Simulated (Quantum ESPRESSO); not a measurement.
# NaFeAs: magnetism against biaxial strain

How does biaxial strain change the magnetic state of NaFeAs?

Program: Quantum ESPRESSO 7.5. Level of theory: LDA; plane waves with GBRV 1.5 LDA potentials, no spin-orbit coupling. Results are calculated unless marked as measured.

### 1. The starting structure

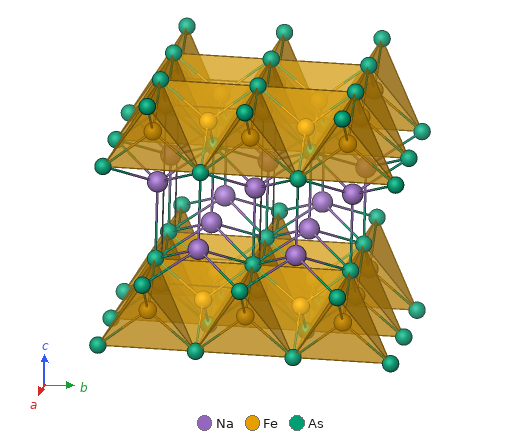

Start, viewed slightly off an axis; sodium purple, iron orange, arsenic teal. 2×2×1 cells are drawn. Some periodic images of atoms are drawn too.

Structure file:

```cif
data_structure
_symmetry_space_group_name_H-M 'P4/nmm:1'
_symmetry_Int_Tables_number 129
_cell_length_a 3.8768
_cell_length_b 3.8768
_cell_length_c 7.3222
_cell_angle_alpha 90.000
_cell_angle_beta 90.000
_cell_angle_gamma 90.000
_cell_volume 110.05
loop_
_atom_site_label
_atom_site_type_symbol
_atom_site_symmetry_multiplicity
_atom_site_Wyckoff_symbol
_atom_site_fract_x
_atom_site_fract_y
_atom_site_fract_z
_atom_site_occupancy
Na1 Na 2 c 0.00000 0.50000 0.35718 1
Fe1 Fe 2 a 0.00000 0.00000 0.00000 1
As1 As 2 c 0.50000 0.00000 0.21372 1
```

The cell comes from Materials Project 2023-11-01, a database of computed structures, and need not be the stable phase.

### 2. Biaxial 0.94, ferro ++

Lengths in the Cartesian xy plane scale by the factor; z is kept. Atoms keep their fractional places. Seeded atoms are those given a starting moment.

pw.in reads:

```
&CONTROL
  calculation = 'scf'
  prefix = 'pwscf'
  outdir = './tmp'
  pseudo_dir = './pseudo'
  disk_io = 'nowf'
  tprnfor = .true.
  tstress = .true.
/
&SYSTEM
  ibrav = 0
  nat = 6
  ntyp = 3
  ecutwfc = 40
  ecutrho = 280
  nbnd = 43
  occupations = 'smearing'
  smearing = 'fd'
  degauss = 0.00734986
  nspin = 2
  starting_magnetization(1) = 0
  starting_magnetization(2) = 0.175
  starting_magnetization(3) = 0
/
&ELECTRONS
  conv_thr = 1.2d-08
  electron_maxstep = 150
  mixing_beta = 0.3
/
ATOMIC_SPECIES
Na     22.9898 na_lda_v1.5.uspp.F.UPF
Fe     55.8450 fe_lda_v1.5.uspp.F.UPF
As     74.9216 as_lda_v1.uspp.F.UPF
CELL_PARAMETERS angstrom
   3.6441616568    0.0000000000    0.0000000000
   0.0000000000    3.6441616568    0.0000000000
   0.0000000000    0.0000000000    7.3221662300
ATOMIC_POSITIONS crystal
Na      0.0000000000    0.5000000000    0.3571843000
Na      0.5000000000    0.0000000000    0.6428157000
Fe      0.0000000000    0.0000000000    0.0000000000
Fe      0.5000000000    0.5000000000    0.0000000000
As      0.5000000000    0.0000000000    0.2137191700
As      0.0000000000    0.5000000000    0.7862808300
K_POINTS automatic
8 8 4 0 0 0
```

On the command line:

```sh
OMP_NUM_THREADS=1 mpirun -n 4 pw.x -nk 4 -in pw.in > pw.out
```

Log:

```text
Program PWSCF v.7.5 starts

     Message from routine setup:
     using ibrav=0 with symmetry is DISCOURAGED, use correct ibrav instead

     K-points division:     npool     =       4
     Subspace diagonalization in iterative solution of the eigenvalue problem:

     bravais-lattice index     =            0
     lattice parameter (alat)  =       6.8865  a.u.
     unit-cell volume          =     656.1928 (a.u.)^3
     number of atoms/cell      =            6
     number of atomic types    =            3
     number of electrons       =        60.00
     number of Kohn-Sham states=           43
     kinetic-energy cutoff     =      40.0000  Ry
     charge density cutoff     =     280.0000  Ry
     scf convergence threshold =      1.2E-08
     mixing beta               =       0.3000
     number of iterations used =            8  plain     mixing
     Exchange-correlation= SLA  PZ   NOGX NOGC
                           (   1   1   0   0   0   0   0)

     celldm(1)=   6.886467  celldm(2)=   0.000000  celldm(3)=   0.000000
     celldm(4)=   0.000000  celldm(5)=   0.000000  celldm(6)=   0.000000

     crystal axes: (cart. coord. in units of alat)
               a(1) = (   1.000000   0.000000   0.000000 )
               a(2) = (   0.000000   1.000000   0.000000 )
               a(3) = (   0.000000   0.000000   2.009287 )

     reciprocal axes: (cart. coord. in units 2 pi/alat)
               b(1) = (  1.000000  0.000000  0.000000 )
               b(2) = (  0.000000  1.000000  0.000000 )
               b(3) = (  0.000000  0.000000  0.497689 )

     PseudoPot. # 1 for Na read from file:
     na_lda_v1.5.uspp.F.UPF
     Pseudo is Ultrasoft, Zval =  9.0

     PseudoPot. # 2 for Fe read from file:
     fe_lda_v1.5.uspp.F.UPF
     Pseudo is Ultrasoft + core correction, Zval = 16.0

     PseudoPot. # 3 for As read from file:
     as_lda_v1.uspp.F.UPF
     Pseudo is Ultrasoft + core correction, Zval =  5.0

     atomic species   valence    mass     pseudopotential
     Na                9.00    22.98980     Na( 1.00)
     Fe               16.00    55.84500     Fe( 1.00)
     As                5.00    74.92160     As( 1.00)

     Starting magnetic structure
     atomic species   magnetization
     Na              0.000
     Fe              0.175
     As              0.000

     16 Sym. Ops., with inversion, found ( 8 have fractional translation)

   Cartesian axes

     site n.     atom                  positions (alat units)
         1        Na     tau(   1) = (   0.0000000   0.5000000   0.7176857  )
         2        Na     tau(   2) = (   0.5000000   0.0000000   1.2916012  )
         3        Fe     tau(   3) = (   0.0000000   0.0000000   0.0000000  )
         4        Fe     tau(   4) = (   0.5000000   0.5000000   0.0000000  )
         5        As     tau(   5) = (   0.5000000   0.0000000   0.4294231  )
         6        As     tau(   6) = (   0.0000000   0.5000000   1.5798638  )

     number of k points=    45  Fermi-Dirac smearing, width (Ry)=  0.0073
                       cart. coord. in units 2pi/alat
        k(    1) = (   0.0000000   0.0000000   0.0000000), wk =   0.0039062
        k(    2) = (   0.0000000   0.0000000   0.1244223), wk =   0.0078125
        k(    3) = (   0.0000000   0.0000000  -0.2488445), wk =   0.0039062
        k(    4) = (   0.0000000   0.1250000   0.0000000), wk =   0.0156250
        k(    5) = (   0.0000000   0.1250000   0.1244223), wk =   0.0312500
        [... 40 further k-points ...]

     Dense  grid:    51817 G-vectors     FFT dimensions: (  40,  40,  75)

     Smooth grid:    22335 G-vectors     FFT dimensions: (  30,  30,  60)

     Check: negative core charge=   -0.000017
     Generating pointlists ...
     new r_m :   0.3150 (alat units)  2.1692 (a.u.) for type    1
     new r_m :   0.2719 (alat units)  1.8723 (a.u.) for type    2
     new r_m :   0.2719 (alat units)  1.8723 (a.u.) for type    3

     Initial potential from superposition of free atoms

     starting charge      57.9885, renormalised to      60.0000
     Starting wfcs are   44 randomized atomic wfcs

     Self-consistent Calculation

     iteration #  1     ecut=    40.00 Ry     beta= 0.30
     Davidson diagonalization with overlap
     ethr =  1.00E-02,  avg # of iterations =  5.2

     total energy              =    -767.78819475 Ry
     estimated scf accuracy    <       8.93645724 Ry

     total magnetization       =     1.28 Bohr mag/cell
     absolute magnetization    =     2.15 Bohr mag/cell

     iteration #  2     ecut=    40.00 Ry     beta= 0.30
     Davidson diagonalization with overlap
     ethr =  1.00E-02,  avg # of iterations =  3.0

     total energy              =    -766.91821631 Ry
     estimated scf accuracy    <      43.67071403 Ry

     total magnetization       =     1.20 Bohr mag/cell
     absolute magnetization    =     1.44 Bohr mag/cell

     [... further iterations left out ...]

     iteration # 14     ecut=    40.00 Ry     beta= 0.30
     Davidson diagonalization with overlap
     ethr =  1.02E-09,  avg # of iterations =  2.6

     total energy              =    -770.61143255 Ry
     estimated scf accuracy    <       0.00000024 Ry

     total magnetization       =     2.94 Bohr mag/cell
     absolute magnetization    =     3.21 Bohr mag/cell

     iteration # 15     ecut=    40.00 Ry     beta= 0.30
     Davidson diagonalization with overlap
     ethr =  3.98E-10,  avg # of iterations =  2.1

     Magnetic moment per site  (integrated on atomic sphere of radius R)
     atom   1 (R=0.315)  charge=  8.2627  magn=  0.0103
     atom   2 (R=0.315)  charge=  8.2627  magn=  0.0103
     atom   3 (R=0.272)  charge= 14.3107  magn=  1.4390
     atom   4 (R=0.272)  charge= 14.3107  magn=  1.4390
     atom   5 (R=0.272)  charge=  2.6615  magn= -0.0406
     atom   6 (R=0.272)  charge=  2.6615  magn= -0.0406

     End of self-consistent calculation

     [... lines left out ...]
     the Fermi energy is     9.3909 ev

!    total energy              =    -770.61143259 Ry
     estimated scf accuracy    <          8.2E-09 Ry
     smearing contrib. (-TS)   =      -0.01024754 Ry
     internal energy E=F+TS    =    -770.60118505 Ry

     The total energy is F=E-TS. E is the sum of the following terms:
     one-electron contribution =    -615.99682674 Ry
     hartree contribution      =     329.02183417 Ry
     xc contribution           =    -148.11850519 Ry
     ewald contribution        =    -335.50768729 Ry

     total magnetization       =     2.94 Bohr mag/cell
     absolute magnetization    =     3.21 Bohr mag/cell

     convergence has been achieved in  15 iterations

     Forces acting on atoms (cartesian axes, Ry/au):

     atom    1 type  1   force =     0.00000000    0.00000000    0.00307403
     atom    2 type  1   force =     0.00000000    0.00000000   -0.00307403
     atom    3 type  2   force =     0.00000000    0.00000000    0.00000000
     atom    4 type  2   force =     0.00000000    0.00000000    0.00000000
     atom    5 type  3   force =     0.00000000    0.00000000   -0.04614096
     atom    6 type  3   force =     0.00000000    0.00000000    0.04614096

     Total force =     0.065398     Total SCF correction =     0.000079

     Computing stress (Cartesian axis) and pressure

          total   stress  (Ry/bohr**3)                   (kbar)     P=      -13.84
   0.00002548   0.00000000   0.00000000            3.75        0.00        0.00
   0.00000000   0.00002548   0.00000000            0.00        3.75        0.00
   0.00000000   0.00000000  -0.00033312            0.00        0.00      -49.00

=------------------------------------------------------------------------------=
   JOB DONE.
=------------------------------------------------------------------------------=
```

Wall time 79 s (4 MPI ranks of Arm Neoverse V1, shared host); peak memory 0.73 GiB; 5.2 min of CPU time.

Spin moment in the atom's sphere by atom:

| atom | spin moment in the atom's sphere (μB) |
| --- | --- |
| Na1 | 0.01 |
| Na2 | 0.01 |
| Fe3 | 1.44 |
| Fe4 | 1.44 |
| As5 | -0.04 |
| As6 | -0.04 |

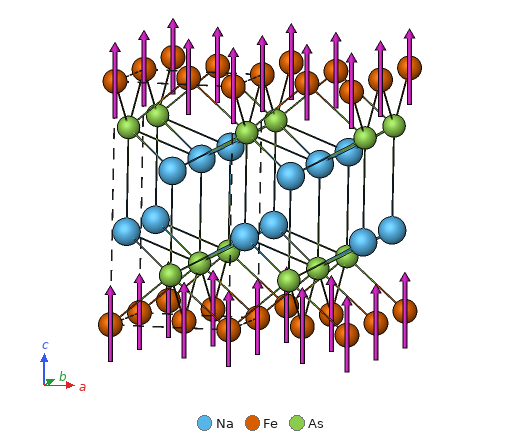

Spin moment in the atom's sphere as arrows, the longest 1.44 μB. Up and down stand for the sign. Arrows give size and sign along the axis of quantisation, drawn up and down the page. 2×2×1 cells are drawn. Some periodic images of atoms are drawn too.

Numbers from this step:

* smearing term TS: 0.1394 eV
* pressure: -1.384 GPa
* net moment: 2.936 μB
* integrated |m|: 3.213 μB
* final state: ferromagnetic

### 3. Biaxial 0.94, antiferro +-

Changes to pw.in since step 2:

```diff
@@ -12,6 +12,6 @@
   nat = 6
-  ntyp = 3
+  ntyp = 4
   ecutwfc = 40
   ecutrho = 280
-  nbnd = 43
+  nbnd = 40
   occupations = 'smearing'
@@ -22,3 +22,4 @@
   starting_magnetization(2) = 0.175
-  starting_magnetization(3) = 0
+  starting_magnetization(3) = -0.175
+  starting_magnetization(4) = 0
 /
@@ -31,3 +32,4 @@
 Na     22.9898 na_lda_v1.5.uspp.F.UPF
-Fe     55.8450 fe_lda_v1.5.uspp.F.UPF
+Fe1    55.8450 fe_lda_v1.5.uspp.F.UPF
+Fe2    55.8450 fe_lda_v1.5.uspp.F.UPF
 As     74.9216 as_lda_v1.uspp.F.UPF
@@ -40,4 +42,4 @@
 Na      0.5000000000    0.0000000000    0.6428157000
-Fe      0.0000000000    0.0000000000    0.0000000000
-Fe      0.5000000000    0.5000000000    0.0000000000
+Fe1     0.0000000000    0.0000000000    0.0000000000
+Fe2     0.5000000000    0.5000000000    0.0000000000
 As      0.5000000000    0.0000000000    0.2137191700
```

Log:

```text
     [... lines left out ...]
Program PWSCF v.7.5 starts
     [... lines left out ...]
     number of atoms/cell      =            6
     [... lines left out ...]
     number of electrons       =        60.00
     number of Kohn-Sham states=           40
     kinetic-energy cutoff     =      40.0000  Ry
     charge density cutoff     =     280.0000  Ry
     scf convergence threshold =      1.2E-08
     [... lines left out ...]
      8 Sym. Ops. (no inversion) found
     [... lines left out ...]
     number of k points=    45  Fermi-Dirac smearing, width (Ry)=  0.0073
     [... lines left out ...]
     iteration # 18     ecut=    40.00 Ry     beta= 0.30
     [... lines left out ...]
     Magnetic moment per site  (integrated on atomic sphere of radius R)
     atom   1 (R=0.315)  charge=  8.2610  magn=  0.0000
     atom   2 (R=0.315)  charge=  8.2610  magn=  0.0000
     atom   3 (R=0.272)  charge= 14.3183  magn=  1.4835
     atom   4 (R=0.272)  charge= 14.3183  magn= -1.4832
     atom   5 (R=0.272)  charge=  2.6679  magn= -0.0000
     atom   6 (R=0.272)  charge=  2.6679  magn= -0.0000
     [... lines left out ...]
     the Fermi energy is     9.4312 ev
!    total energy              =    -770.60392138 Ry
     estimated scf accuracy    <          2.2E-09 Ry
     smearing contrib. (-TS)   =      -0.01268729 Ry
     [... lines left out ...]
     total magnetization       =     0.00 Bohr mag/cell
     absolute magnetization    =     3.30 Bohr mag/cell
     convergence has been achieved in  18 iterations
     [... lines left out ...]
     Total force =     0.087225     Total SCF correction =     0.000050
     [... lines left out ...]
          total   stress  (Ry/bohr**3)                   (kbar)     P=       -5.68
     [... lines left out ...]
```

The job ended after 91 s (4 MPI ranks; peak memory 0.71 GiB).

Spin moment in the atom's sphere by atom:

| atom | spin moment in the atom's sphere (μB) |
| --- | --- |
| Na1 | 0.00 |
| Na2 | 0.00 |
| Fe3 | 1.48 |
| Fe4 | -1.48 |
| As5 | 0.00 |
| As6 | 0.00 |

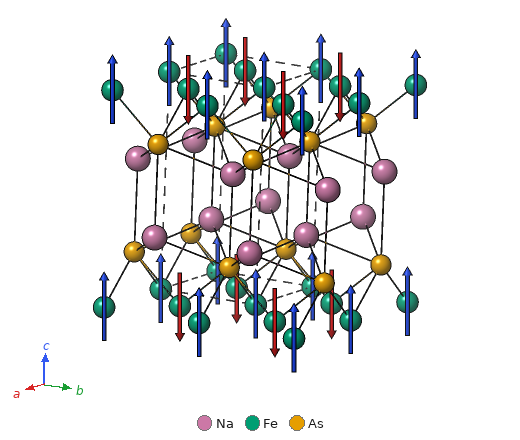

Spin moment in the atom's sphere as arrows, the longest 1.48 μB. Up and down stand for the sign. Arrows give size and sign along the axis of quantisation, drawn up and down the page. The two directions have two colours. 2×2×1 cells are drawn. Some periodic images of atoms are drawn too.

Read from the output:

* smearing term TS: 0.1726 eV
* pressure: -0.568 GPa
* net moment: 0 μB
* integrated |m|: 3.301 μB
* final state: antiferromagnetic

### 4. Biaxial 0.94, no spin polarisation

Changes to pw.in since step 3:

```diff
@@ -12,3 +12,3 @@
   nat = 6
-  ntyp = 4
+  ntyp = 3
   ecutwfc = 40
@@ -19,7 +19,2 @@
   degauss = 0.00734986
-  nspin = 2
-  starting_magnetization(1) = 0
-  starting_magnetization(2) = 0.175
-  starting_magnetization(3) = -0.175
-  starting_magnetization(4) = 0
 /
@@ -32,4 +27,3 @@
 Na     22.9898 na_lda_v1.5.uspp.F.UPF
-Fe1    55.8450 fe_lda_v1.5.uspp.F.UPF
-Fe2    55.8450 fe_lda_v1.5.uspp.F.UPF
+Fe     55.8450 fe_lda_v1.5.uspp.F.UPF
 As     74.9216 as_lda_v1.uspp.F.UPF
@@ -42,4 +36,4 @@
 Na      0.5000000000    0.0000000000    0.6428157000
-Fe1     0.0000000000    0.0000000000    0.0000000000
-Fe2     0.5000000000    0.5000000000    0.0000000000
+Fe      0.0000000000    0.0000000000    0.0000000000
+Fe      0.5000000000    0.5000000000    0.0000000000
 As      0.5000000000    0.0000000000    0.2137191700
```

Log:

```text
     [... lines left out ...]
Program PWSCF v.7.5 starts
     [... lines left out ...]
     number of atoms/cell      =            6
     [... lines left out ...]
     number of electrons       =        60.00
     number of Kohn-Sham states=           40
     kinetic-energy cutoff     =      40.0000  Ry
     charge density cutoff     =     280.0000  Ry
     scf convergence threshold =      1.2E-08
     [... lines left out ...]
     16 Sym. Ops., with inversion, found ( 8 have fractional translation)
     [... lines left out ...]
     number of k points=    45  Fermi-Dirac smearing, width (Ry)=  0.0073
     [... lines left out ...]
     iteration # 13     ecut=    40.00 Ry     beta= 0.30
     [... lines left out ...]
     the Fermi energy is     9.4081 ev
!    total energy              =    -770.59723244 Ry
     estimated scf accuracy    <          3.8E-09 Ry
     smearing contrib. (-TS)   =      -0.01585633 Ry
     [... lines left out ...]
     convergence has been achieved in  13 iterations
     [... lines left out ...]
     Total force =     0.117126     Total SCF correction =     0.000102
     [... lines left out ...]
          total   stress  (Ry/bohr**3)                   (kbar)     P=      -33.53
     [... lines left out ...]
```

It took 37 s on 4 MPI ranks; peak memory 0.57 GiB; 2.5 min of CPU time.

Read from the output:

```yaml
smearing_term_ts: 0.2157 eV
pressure: -3.353 GPa
final_state: non-magnetic (no spin polarisation)
```

(Part 1 of 2 ends here.)

[Logs and program files are shortened in this print: banners, set-up blocks, solver, clock and traceback lines can be left out without a mark of their own.]

[Logs are printed without paths, hosts, clocks, repeated set-up lines and the standing remarks that a program may print on its own settings, such as how far it seeks lower states.]

[Hosts, paths, dates, database ids (printed as entryN), source tags and the programs' standing remarks are cut or masked in the printed files.]

[Where a cell is said to come from a database of computed structures, the database is the Materials Project.]
